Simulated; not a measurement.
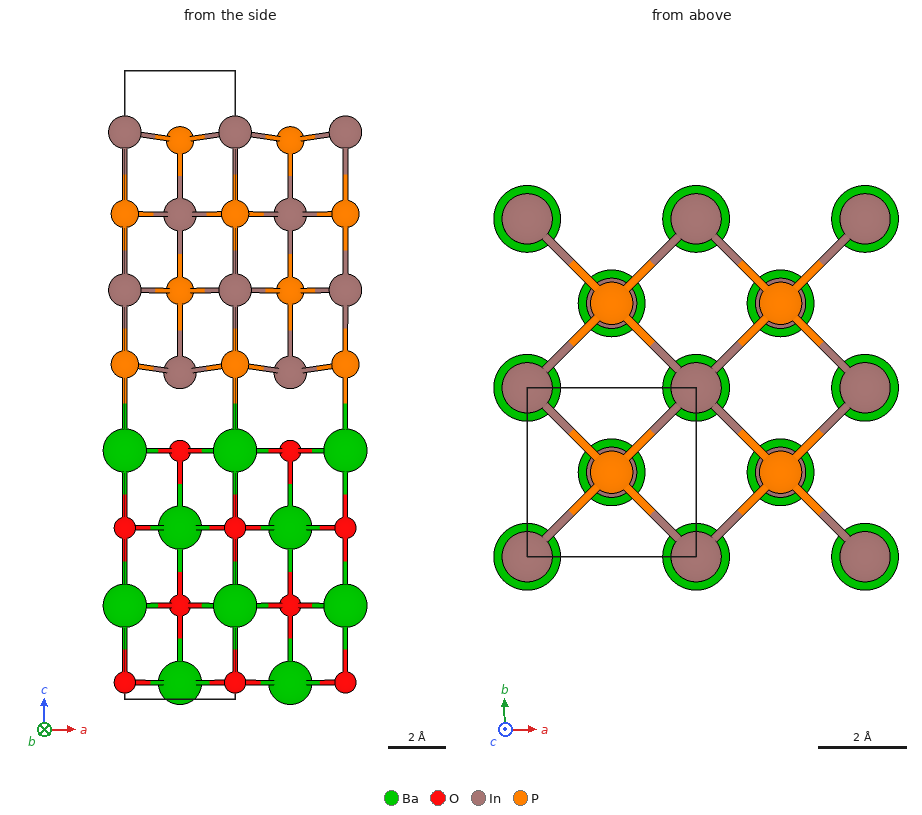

A ball-and-stick picture of a periodic stack of two materials, seen from the side and from above; the box is the simulation cell in a reduced setting, and 2×2 cells are drawn in the plane (a layer on the cell's face shows at both ends).

**What are the two materials, and along which planes are they stacked?**

BaO (1 0 0) (Fm-3m, 8 atoms) and InP (1 0 0) (Fm-3m, 8 atoms).

**Give the in-plane cell and the period of the stack.**

The in-plane vectors are 3.88 and 3.88 Å long, those of BaO, to which InP is strained; the stack repeats after 22.1 Å.

The atoms and the stacking vector were relaxed with DFT PBEsol, scalar-relativistic, plane waves, PAW, the in-plane cell held. The two parents, named as they started, are listed structures, not always the stable forms, and thin layers can change their stacking on relaxation.

The PBEsol cell relaxation behind this (16 atoms in its input) needed 6.2 min (wall time) on 2 threads (processor not recorded). The program was a development build.
